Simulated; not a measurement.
# Zone-centre vibrations of KMgH₃

KMgH₃ in the cubic space group Pm3̄m; a = 3.918 Å. The modes were computed with LDA by linear response. Each line is drawn with a width of 8 cm⁻¹, chosen for the plot; the lines are those of transverse modes, and the longitudinal ones of polar modes lie higher.

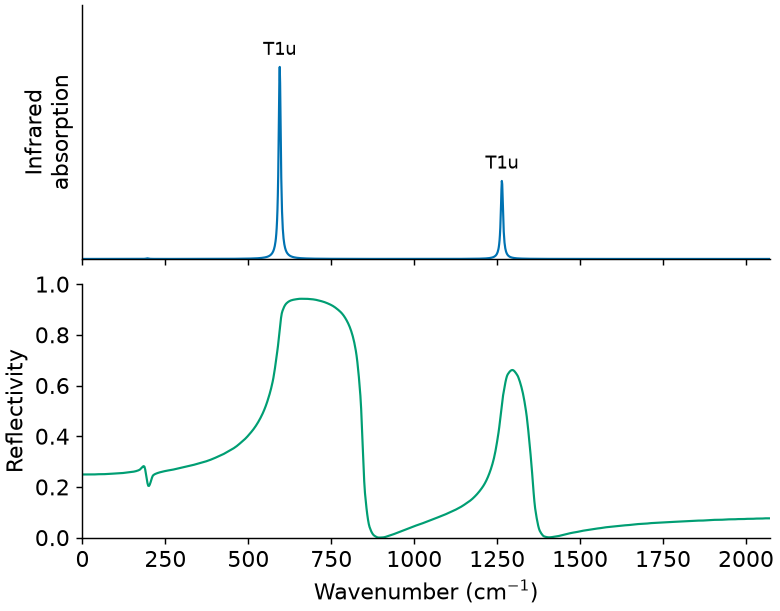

## Questions

1. At which wavenumber is the strongest infrared line?
2. How many lines does the infrared spectrum show, counting those above 3 % of the strongest?

## Answers

1. 594.5 cm⁻¹.
2. Two, although there are 12 optical modes at the zone centre.

More than 80 % of the light is reflected from about 595 to 815 cm⁻¹: the reststrahlen band. The reflectivity treats each mode as an oscillator whose damping is assumed to be 2 % of its frequency.

Measured cost: 51 s on 4 threads of Intel Xeon Platinum 8488C (Sapphire Rapids), shared host (DFPT phonons and Raman tensors, LDA, KMgH3, 5 atoms, k-mesh 6×6×6, cutoff 420 eV).
